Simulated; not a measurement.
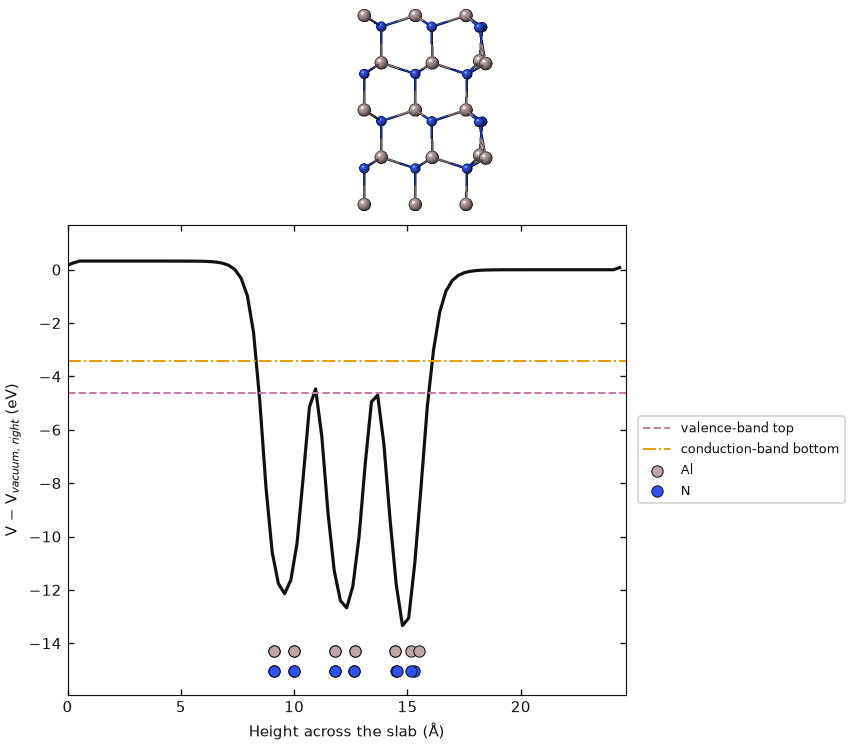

Plane-averaged electrostatic potential energy of an electron across the slab; circles at the bottom mark the heights of the atoms. The structure is drawn too.

System: a (100) slab cut from AlN (P6_3mc), ended by AlN planes, 24 atoms in the cell, the slab at its places in the relaxed adsorbed structure.

```
Al N
1.0
     6.21883    0.00000    0.00000
     0.00000    4.97878    0.00000
     0.00000    0.00000   24.63388
Al N
12 12
Cartesian
  3.1094 4.9710 8.0000
  0.0000 4.9710 8.0000
  4.6641 2.4816 8.8976
  1.5547 2.4816 8.8976
  4.6641 4.9710 10.6928
  1.5547 4.9710 10.6928
  -0.0110 2.4883 11.5824
  3.1207 2.4882 11.5833
  0.0767 4.9702 13.3664
  3.0329 4.9699 13.3666
  1.5548 2.3775 14.0801
  4.6665 2.5252 14.4002
  3.1094 3.0697 8.0000
  0.0000 3.0697 8.0000
  4.6641 0.5803 8.8976
  1.5547 0.5803 8.8976
  4.6641 3.0697 10.6928
  1.5547 3.0697 10.6928
  -0.0037 0.5880 11.5547
  3.1131 0.5878 11.5549
  -0.0206 3.0882 13.4214
  3.1318 3.0877 13.4241
  1.5548 0.6071 14.2141
  4.6640 0.6276 14.0591
```

Method: DFT PBE+D3(BJ), scalar-relativistic, plane waves, PAW, no spin polarisation, 3×3×1 k mesh, 420 eV cutoff, Gaussian smearing of 0.05 eV.

### What are the ionisation potential and the electron affinity of the slab?

From the vacuum level at the right face the ionisation potential is 4.61 eV and the electron affinity 3.40 eV; at the left face they are 4.94 and 3.73 eV. The slab's gap, their difference before rounding, is 1.21 eV.

### Do the two faces differ, and what does that say about the slab's dipole?

The vacuum levels differ by 0.33 eV, so the slab carries a dipole along its normal.

### How thick are slab and vacuum?

The outermost atoms are 6.4 Å apart, which leaves 18.2 Å of vacuum in a cell 24.6 Å high.

The atoms aren't at rest in this cell (largest force 3.5 eV/Å), so the relaxed material can differ.

Run time: the PBE+D3(BJ) single point behind this (24 atoms in its input) took 13 s of wall time on 4 threads of Arm Neoverse V1, with a peak memory of 1.4 GiB. The command was `dft run input.yaml --threads 4 --pin off --max-ram 10240MiB --backend cpu --events-out ev --progress --plain --runs-dir out`. The host was shared with other jobs. The program was a development build.
